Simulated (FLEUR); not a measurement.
# Fixed-spin-moment curve of HRh with FLEUR

How stiff is the moment of HRh, and are there other minima?

Main program and level: FLEUR MaX-R8.1; PBEsol; all-electron FLAPW, Dirac cores, scalar-relativistic bands.

## Step 1: Starting point

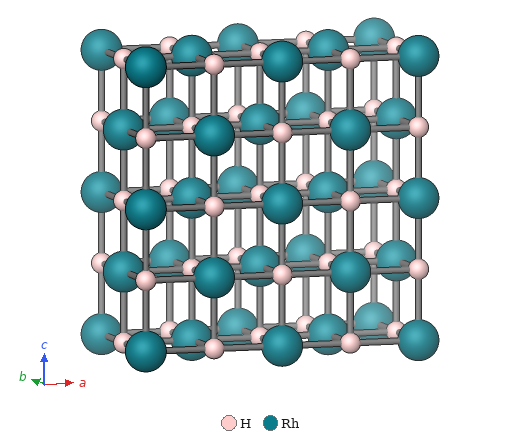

Start, viewed slightly off an axis; hydrogen pink, rhodium blue. 2×1×2 cells are drawn. This picture shows the conventional cell, with its axes. Some periodic images of atoms are drawn too.

Structure file:

```cif
data_structure
_symmetry_space_group_name_H-M 'Fm-3m'
_symmetry_Int_Tables_number 225
_cell_length_a 4.0250
_cell_length_b 4.0250
_cell_length_c 4.0250
_cell_angle_alpha 90.000
_cell_angle_beta 90.000
_cell_angle_gamma 90.000
_cell_volume 65.21
loop_
_atom_site_label
_atom_site_type_symbol
_atom_site_symmetry_multiplicity
_atom_site_Wyckoff_symbol
_atom_site_fract_x
_atom_site_fract_y
_atom_site_fract_z
_atom_site_occupancy
H1 H 4 b 0.50000 0.00000 0.00000 1
Rh1 Rh 4 a 0.00000 0.00000 0.00000 1
```

The cell comes from a database of computed structures and need not be the stable phase.

## Step 2: The free run

The free run tells which range of moments is worth scanning.

inpgen writes inp.xml from crystal.txt; cutoffs, mixing, functional, smearing and local orbitals are then set in the file. The k list default-1 (kpts.xml, not shown) is a Γ-centred 12×12×12 mesh; where the ranks do not divide the number of points, some are split in two of half the weight.

File inp.xml:

```
<?xml version="1.0" encoding="UTF-8" standalone="no"?>
<fleurInput fleurInputVersion="0.39">
   <comment>
      HRh
   </comment>
   <calculationSetup>
      <cutoffs Kmax="4.02" Gmax="12.1" GmaxXC="12.1" numbands="0"/>
      <scfLoop itmax="90" minDistance="0.00002" maxIterBroyd="15" imix="Anderson" alpha="0.05" precondParam="0.0" spinf="2.0" sdNocoIR="T"/>
      <coreElectrons ctail="T" frcor="F" kcrel="0" coretail_lmax="0"/>
      <xcFunctional name="PBEs" relativisticCorrections="F"/>
      <magnetism jspins="2"/>
      <soc l_soc="F" theta="0.0" phi="0.0" spav="F"/>
      <expertModes spex="0" secvar="F"/>
      <geometryOptimization l_f="F" forcealpha="1.0" forcemix="BFGS" epsdisp="0.00001" epsforce="0.00001"/>
      <ldaU l_linMix="F" mixParam="0.05" spinf="1.0"/>
   </calculationSetup>
   <cell>
      <bzIntegration valenceElectrons="16.0" mode="hist" fermiSmearingEnergy="0.00110248">
         <kPointListSelection listName="default-1"/>
         <xi:include xmlns:xi="http://www.w3.org/2001/XInclude" href="kpts.xml"> </xi:include>
      </bzIntegration>
      <xi:include xmlns:xi="http://www.w3.org/2001/XInclude" href="sym.xml"> </xi:include>
      <bulkLattice scale="1.0">
         <bravaisMatrix>
            <row-1>    0.0000000000000000     3.8030339181432549     3.8030339181432549</row-1>
            <row-2>    3.8030339181432549     0.0000000000000000     3.8030339181432549</row-2>
            <row-3>    3.8030339181432549     3.8030339181432549     0.0000000000000000</row-3>
         </bravaisMatrix>
      </bulkLattice>
   </cell>
   <atomSpecies>
      <species name="Hydrogen (H)" element="H" atomicNumber="1">
         <mtSphere radius="1.12" gridPoints="371" logIncrement="0.022"/>
         <atomicCutoffs lmax="6" lnonsphr="4"/>
         <electronConfig flipSpins="F">
            <coreConfig></coreConfig>
            <valenceConfig>(1s1/2)</valenceConfig>
            <stateOccupation state="(1s1/2)" spinUp="0.500000" spinDown="0.500000"/>
         </electronConfig>
         <energyParameters s="1" p="2" d="3" f="4"/>
      </species>
      <species name="Rhodium (R1.001" element="Rh" atomicNumber="45">
         <mtSphere radius="2.58" gridPoints="853" logIncrement="0.015"/>
         <atomicCutoffs lmax="10" lnonsphr="8"/>
         <electronConfig flipSpins="F">
            <coreConfig>(1s1/2) (2s1/2) (2p1/2) (2p3/2) (3s1/2) (3p1/2) (3p3/2) (4s1/2) (3d3/2) (3d5/2)</coreConfig>
            <valenceConfig>(4p1/2) (4p3/2) (5s1/2) (4d3/2) (4d5/2)</valenceConfig>
            <stateOccupation state="(5s1/2)" spinUp="0.5" spinDown="0.5"/>
            <stateOccupation state="(4d3/2)" spinUp="1.6" spinDown="1.6"/>
            <stateOccupation state="(4d5/2)" spinUp="2.9005" spinDown="1.8995"/>
         </electronConfig>
         <energyParameters s="5" p="5" d="4" f="4"/>
         <lo type="SCLO" l="1" n="4" eDeriv="0"/>
      </species>
   </atomSpecies>
   <atomGroups>
      <atomGroup species="Hydrogen (H)">
         <relPos label="                   1">1.000/2.000 1.000/2.000 1.000/2.000</relPos>
         <force calculate="T" relaxXYZ="TTT"/>
      </atomGroup>
      <atomGroup species="Rhodium (R1.001">
         <relPos label="                   2">.0000000000 .0000000000 .0000000000</relPos>
         <force calculate="T" relaxXYZ="TTT"/>
      </atomGroup>
   </atomGroups>
   <output dos="F" band="F" slice="F">
      <bandDOS minEnergy="-.5*Htr" maxEnergy="0.5*Htr" sigma="0.015" storeEVData="T"/>
      <plotting iplot="0" polar="F">
         <plot TwoD="T" vec1="  1.0  0.0  0.0" vec2="  0.0  1.0  0.0" vec3="  0.0  0.0  1.0" zero="  0.0  0.0  0.0" file="plot"/>
      </plotting>
      <moessbauerParams electricFieldGradient="F" isomerShift="F" coreHyperfine="F" valenceHyperfine="F"/>
   </output>
</fleurInput>
```

File crystal.txt:

```
HRh
&input film=F cartesian=F /
0.00000000000  2.01247888180  2.01247888180
2.01247888180  0.00000000000  2.01247888180
2.01247888180  2.01247888180  0.00000000000
1.8897261246
1.0 1.0 1.0

2
1 0.50000000000  0.50000000000  0.50000000000
45 0.00000000000  0.00000000000  0.00000000000 : 1.001

&kpt div1=12 div2=12 div3=12 gamma=T /
```

Command:

```
$ OMP_NUM_THREADS=1 inpgen -f crystal.txt > inpgen.log  # inp.xml is then edited as shown
$ OMP_NUM_THREADS=1 mpirun -n 4 fleur_MPI > fleur.log
```

The log of the run:

```text
Welcome to FLEUR        (www.flapw.de)
      MaX-Release 8.1          (www.max-centre.eu)

 ========== k-point set info ==========
 Selected k-point list: default-1
 k-point list type: mesh
 12 x 12 x 12
 Number of k points: 72

 ------------Calculation Setup---------------------------
 Number of MPI-tasks      :            4
 Number of PE/node        :            4
 Number of OMP-threads    :            1
 k-points in parallel     :            4
 pe's per k-point         :            1
 No of k-point loops      :           18
 Eigenvalue solver        :       lapack
 Number of basis functions:          135
 Approximate size of matrices (H+S) per k-point:         0.000 GB
 --------------------------------------------------------
Nuclear radius smaller than smallest radial mesh point for atom type 1 -- skipping its core isomer shift
 Iteration:     1   Distance:      15.91411040 me/bohr^3
Nuclear radius smaller than smallest radial mesh point for atom type 1 -- skipping its core isomer shift
 Iteration:     2   Distance:      13.58814405 me/bohr^3
Nuclear radius smaller than smallest radial mesh point for atom type 1 -- skipping its core isomer shift
 Iteration:     3   Distance:       4.07576208 me/bohr^3
Nuclear radius smaller than smallest radial mesh point for atom type 1 -- skipping its core isomer shift
 Iteration:     4   Distance:       3.91941005 me/bohr^3
Nuclear radius smaller than smallest radial mesh point for atom type 1 -- skipping its core isomer shift
 Iteration:     5   Distance:       2.18468329 me/bohr^3
Nuclear radius smaller than smallest radial mesh point for atom type 1 -- skipping its core isomer shift
 Iteration:     6   Distance:       1.96034929 me/bohr^3
Nuclear radius smaller than smallest radial mesh point for atom type 1 -- skipping its core isomer shift
 Iteration:     7   Distance:       1.83869745 me/bohr^3
Nuclear radius smaller than smallest radial mesh point for atom type 1 -- skipping its core isomer shift
 Iteration:     8   Distance:       1.93891345 me/bohr^3
Nuclear radius smaller than smallest radial mesh point for atom type 1 -- skipping its core isomer shift
 Iteration:     9   Distance:       1.00972804 me/bohr^3
Nuclear radius smaller than smallest radial mesh point for atom type 1 -- skipping its core isomer shift
 Iteration:    10   Distance:       1.12898680 me/bohr^3
Nuclear radius smaller than smallest radial mesh point for atom type 1 -- skipping its core isomer shift
[... 30 iterations left out ...]
 Iteration:    41   Distance:       0.00161686 me/bohr^3
Nuclear radius smaller than smallest radial mesh point for atom type 1 -- skipping its core isomer shift
 Iteration:    42   Distance:       0.00057935 me/bohr^3
Nuclear radius smaller than smallest radial mesh point for atom type 1 -- skipping its core isomer shift
 Iteration:    43   Distance:       0.00021903 me/bohr^3
Nuclear radius smaller than smallest radial mesh point for atom type 1 -- skipping its core isomer shift
 Iteration:    44   Distance:       0.00020716 me/bohr^3
Nuclear radius smaller than smallest radial mesh point for atom type 1 -- skipping its core isomer shift
 Iteration:    45   Distance:       0.00008581 me/bohr^3
Nuclear radius smaller than smallest radial mesh point for atom type 1 -- skipping its core isomer shift
 Iteration:    46   Distance:       0.00008424 me/bohr^3
Nuclear radius smaller than smallest radial mesh point for atom type 1 -- skipping its core isomer shift
 Iteration:    47   Distance:       0.00008042 me/bohr^3
Nuclear radius smaller than smallest radial mesh point for atom type 1 -- skipping its core isomer shift
 Iteration:    48   Distance:       0.00006926 me/bohr^3
Nuclear radius smaller than smallest radial mesh point for atom type 1 -- skipping its core isomer shift
 Iteration:    49   Distance:       0.00007116 me/bohr^3
Nuclear radius smaller than smallest radial mesh point for atom type 1 -- skipping its core isomer shift
 Iteration:    50   Distance:       0.00001798 me/bohr^3

 ********************************************************************
 Run finished successfully
 Stop message:
   all done
 ********************************************************************

--- out.xml (last complete iteration) ---
<iteration numberForCurrentRun="   50" overallNumber="   50">
         <energyParameters units="Htr">
            <atomicEP atomType="1" spin="1" branch="1s" branchLowest="-9.99" branchHighest="2.51" value="0.1421176168"/>
            <atomicEP atomType="1" spin="1" branch="2p" branchLowest="-9.99" branchHighest="7.25" value="0.4166842997"/>
            <atomicEP atomType="1" spin="1" branch="3d" branchLowest="-9.99" branchHighest="12.64" value="0.5940471688"/>
            <atomicEP atomType="1" spin="1" branch="4f" branchLowest="-9.99" branchHighest="18.96" value="0.7533691706"/>
            <atomicEP atomType="2" spin="1" branch="5s" branchLowest="-2.45" branchHighest="1.67" value="0.2797078947"/>
            <atomicEP atomType="2" spin="1" branch="5p" branchLowest="-1.25" branchHighest="2.30" value="0.4094841774"/>
            <atomicEP atomType="2" spin="1" branch="4d" branchLowest="-10.47" branchHighest="0.52" value="0.3331461367"/>
            <atomicEP atomType="2" spin="1" branch="4f" branchLowest="-9.99" branchHighest="2.29" value="0.7002036963"/>
            <loAtomicEP atomType="2" spin="1" branch="4p" branchLowest="-17.15" branchHighest="-1.25" value="-1.2788373403"/>
            <atomicEP atomType="1" spin="2" branch="1s" branchLowest="-9.99" branchHighest="2.51" value="0.1421175569"/>
            <atomicEP atomType="1" spin="2" branch="2p" branchLowest="-9.99" branchHighest="7.25" value="0.4166842370"/>
            <atomicEP atomType="1" spin="2" branch="3d" branchLowest="-9.99" branchHighest="12.64" value="0.5940471060"/>
            <atomicEP atomType="1" spin="2" branch="4f" branchLowest="-9.99" branchHighest="18.96" value="0.7533691077"/>
            <atomicEP atomType="2" spin="2" branch="5s" branchLowest="-2.45" branchHighest="1.67" value="0.2797078689"/>
            <atomicEP atomType="2" spin="2" branch="5p" branchLowest="-1.25" branchHighest="2.30" value="0.4094840911"/>
            <atomicEP atomType="2" spin="2" branch="4d" branchLowest="-10.47" branchHighest="0.52" value="0.3331465675"/>
            <atomicEP atomType="2" spin="2" branch="4f" branchLowest="-9.99" branchHighest="2.29" value="0.7002035747"/>
            <loAtomicEP atomType="2" spin="2" branch="4p" branchLowest="-17.15" branchHighest="-1.25" value="-1.2788367134"/>
         </energyParameters>
         <bandgap value="0.0009246006" units="eV"/>
         <sumValenceSingleParticleEnergies value="-4.6716008826" units="Htr"/>
         <FermiEnergy value="0.4291772296" units="Htr"/>
         <valenceDensity>
            <mtCharges spin="1">
               <mtCharge atomType="1" total="0.2505868" s="0.2281081" p="0.0203761" d="0.0018930" f="0.0001892"/>
               <mtCharge atomType="2" total="7.0923341" s="0.1801582" p="3.2121186" d="3.6538886" f="0.0360943"/>
            </mtCharges>
            <mtCharges spin="2">
               <mtCharge atomType="1" total="0.2505870" s="0.2281083" p="0.0203761" d="0.0018930" f="0.0001892"/>
               <mtCharge atomType="2" total="7.0923130" s="0.1801583" p="3.2121189" d="3.6538671" f="0.0360943"/>
            </mtCharges>
            <spinDependentCharge spin="1" total="8.0000103" interstitial="0.6570894" mtSpheres="7.3429209"/>
            <spinDependentCharge spin="2" total="7.9999897" interstitial="0.6570898" mtSpheres="7.3428999"/>
            <totalCharge value="16.0000000000"/>
         </valenceDensity>
         <coreStates atomType="     1" atomicNumber="  1" spin="1" kinEnergy="      0.0000000000" eigValSum="      0.0000000000" lostElectrons=" 0.000000">
         </coreStates>
         <coreStates atomType="     1" atomicNumber="  1" spin="2" kinEnergy="      0.0000000000" eigValSum="      0.0000000000" lostElectrons=" 0.000000">
         </coreStates>
         <coreStates atomType="     2" atomicNumber=" 45" spin="1" kinEnergy="   2431.7109808340" eigValSum="  -1423.0866510452" lostElectrons=" 0.000661">
            <state n="1" l="0" j="0.5" energy="-845.1486025859" weight="1.0000000000"/>
            <state n="2" l="0" j="0.5" energy="-122.0252351651" weight="1.0000000000"/>
            <state n="2" l="1" j="0.5" energy="-112.9562554406" weight="1.0000000000"/>
            <state n="2" l="1" j="1.5" energy="-107.6464053838" weight="2.0000000000"/>
            <state n="3" l="0" j="0.5" energy="-21.3310043711" weight="1.0000000000"/>
            <state n="3" l="1" j="0.5" energy="-17.7820845084" weight="1.0000000000"/>
            <state n="3" l="1" j="1.5" energy="-16.8683220280" weight="2.0000000000"/>
            <state n="4" l="0" j="0.5" energy="-2.4536543945" weight="1.0000000000"/>
            <state n="3" l="2" j="1.5" energy="-10.5802567079" weight="2.0000000000"/>
            <state n="3" l="2" j="2.5" energy="-10.3999487801" weight="3.0000000000"/>
         </coreStates>
         <coreStates atomType="     2" atomicNumber=" 45" spin="2" kinEnergy="   2431.7109823835" eigValSum="  -1423.0866489094" lostElectrons=" 0.000661">
            <state n="1" l="0" j="0.5" energy="-845.1486025863" weight="1.0000000000"/>
            <state n="2" l="0" j="0.5" energy="-122.0252350202" weight="1.0000000000"/>
            <state n="2" l="1" j="0.5" energy="-112.9562553348" weight="1.0000000000"/>
            <state n="2" l="1" j="1.5" energy="-107.6464052707" weight="2.0000000000"/>
            <state n="3" l="0" j="0.5" energy="-21.3310042885" weight="1.0000000000"/>
            <state n="3" l="1" j="0.5" energy="-17.7820844140" weight="1.0000000000"/>
            <state n="3" l="1" j="1.5" energy="-16.8683219356" weight="2.0000000000"/>
            <state n="4" l="0" j="0.5" energy="-2.4536537839" weight="1.0000000000"/>
            <state n="3" l="2" j="1.5" energy="-10.5802565703" weight="2.0000000000"/>
            <state n="3" l="2" j="2.5" energy="-10.3999486428" weight="3.0000000000"/>
         </coreStates>
         <allElectronCharges>
            <spinDependentCharge spin="1" total="23.0000103" interstitial="0.6576845" mtSpheres="22.3423258"/>
            <spinDependentCharge spin="2" total="22.9999897" interstitial="0.6576849" mtSpheres="22.3423048"/>
            <totalCharge value="45.9999999803"/>
         </allElectronCharges>
         <magneticMomentsInMTSpheres units="muBohr">
            <globalMagMoment atomType="1" vec="0.00000   0.00000   0.00000"/>
            <localMagMoment atomType="1" vec="0.00000   0.00000   0.00000"/>
            <globalMagMoment atomType="2" vec="0.00000   0.00000   0.00002"/>
            <localMagMoment atomType="2" vec="0.00000   0.00000   0.00002"/>
         </magneticMomentsInMTSpheres>
         <moessbauerParams unitsHFF="kG" unitsIS="e/bohr^3" unitsEFG="Htr/bohr^2">
         </moessbauerParams>
         <totalEnergy value="    -4783.4874024923" units="Htr">
            <sumOfEigenvalues value="    -2850.8449008372">
               <coreElectrons value="-2846.1732999547"/>
               <valenceElectrons value="-4.6716008826"/>
            </sumOfEigenvalues>
            <densityCoulombPotentialIntegral value="-7656.7604408916"/>
            <densityEffectivePotentialIntegral value="-7836.7283014514"/>
            <chargeDenXCDenIntegral value="-136.9477819759"/>
            <FockExchangeEnergyValence value="0.0000000000"/>
            <FockExchangeEnergyCore value="0.0000000000"/>
            <atomTypeDependentContributions atomType="1">
               <electronNucleiInteractionDifferentMTs value="0.3962486746"/>
               <MadelungTerm value="-0.3861832771"/>
            </atomTypeDependentContributions>
            <atomTypeDependentContributions atomType="2">
               <electronNucleiInteractionDifferentMTs value="5786.6353867405"/>
               <MadelungTerm value="-16.6249819925"/>
            </atomTypeDependentContributions>
            <tkbTimesEntropy value="0.0002633184"/>
            <freeEnergy value="-4783.4876658107"/>
            <extrapolationTo0K value="-4783.4875341515"/>
         </totalEnergy>
         <densityConvergence units="me/bohr^3">
            <chargeDensity spin="1" distance="0.0000085228"/>
            <chargeDensity spin="2" distance="0.0000112200"/>
            <overallChargeDensity distance="0.0000179780"/>
            <spinDensity distance="0.0000085933"/>
         </densityConvergence>
      </iteration>
```

Run time: 40 s. Hardware: 4 MPI ranks of Intel Xeon Platinum 8259CL at 2.50GHz (Skylake/Cascade Lake), shared host; peak memory 0.26 GiB.

The spin moment in the muffin-tin sphere vanishes on all atoms.

Numbers from this step:

```
free energy                                                       : -130165.3305 eV
program's band gap on this mesh (in a metal only a level spacing) : 9.25e-4 eV
final state                                                       : non-magnetic
```

After 50 cycles the seed has died away: no moment is left.

(Part 1 of 3 ends here.)

[Logs and program files are shortened in this print: banners, set-up blocks, solver, clock and traceback lines can be left out without a mark of their own.]

[Logs are printed without paths, hosts, clocks, repeated set-up lines and the standing remarks that a program may print on its own settings, such as how far it seeks lower states.]

[Hosts, paths, dates, database ids (printed as entryN), source tags and the programs' standing remarks are cut or masked in the printed files.]

[Where a cell is said to come from a database of computed structures, the database is the Materials Project.]
